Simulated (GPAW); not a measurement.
# Energy loss in AlP at growing momentum

AlP (space group F4̄3m, No. 216), with a = 5.451 Å. GPAW computed the loss function with LDA in the random-phase approximation, with local fields, on 16 × 16 × 16 k-points and with Lorentzian lines of 0.30 eV full width. Each curve belongs to one momentum that the fast electron hands over, and is widened by a Gaussian of 0.8 eV, much as a spectrometer would do.

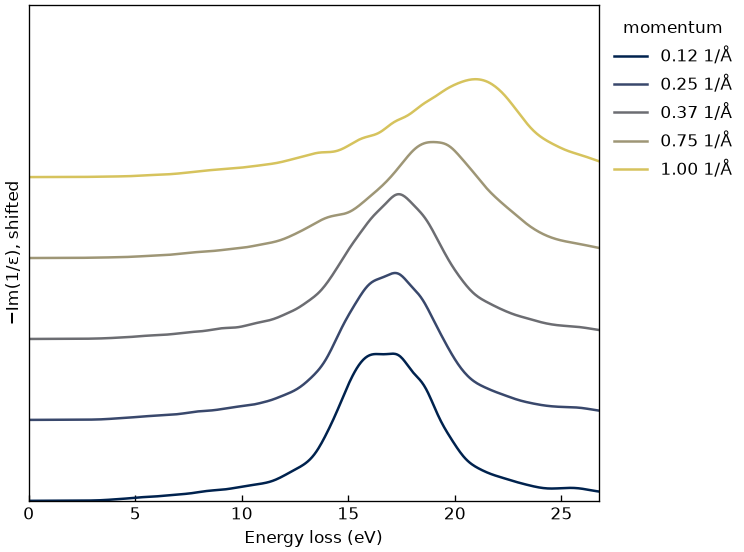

| momentum (1/Å) | highest point (eV) | its height |
| --- | --- | --- |
| 0.12 | 17.1 | 3.10 |
| 0.25 | 17.2 | 3.09 |
| 0.37 | 17.4 | 3.05 |
| 0.75 | 18.9 | 2.44 |
| 1.00 | 21.0 | 2.06 |

The highest point moves up with momentum, from 17.1 to 21.0 eV. Such a step can come from weight that passes from one maximum to another, rather than from one excitation that shifts. The momentum points along a body diagonal of the cube.

Wall times in the study that this comes from, which may hold more runs than are used here (GPAW, LDA, AlP, 2 atoms, cutoff 450 eV), all on 1 thread of Arm Neoverse V1, shared host:

| run | k-mesh | local-field cutoff | wall time |
| --- | --- | --- | --- |
| SCF | 7×7×7 | – | 3.7 s |
| states at fixed density | 16×16×16 | – | 57 s |
| loss spectrum | 16×16×16 | 50 eV | 62 s |

Each time is that of one step. Some steps read the files of earlier runs, which need not all be listed here.
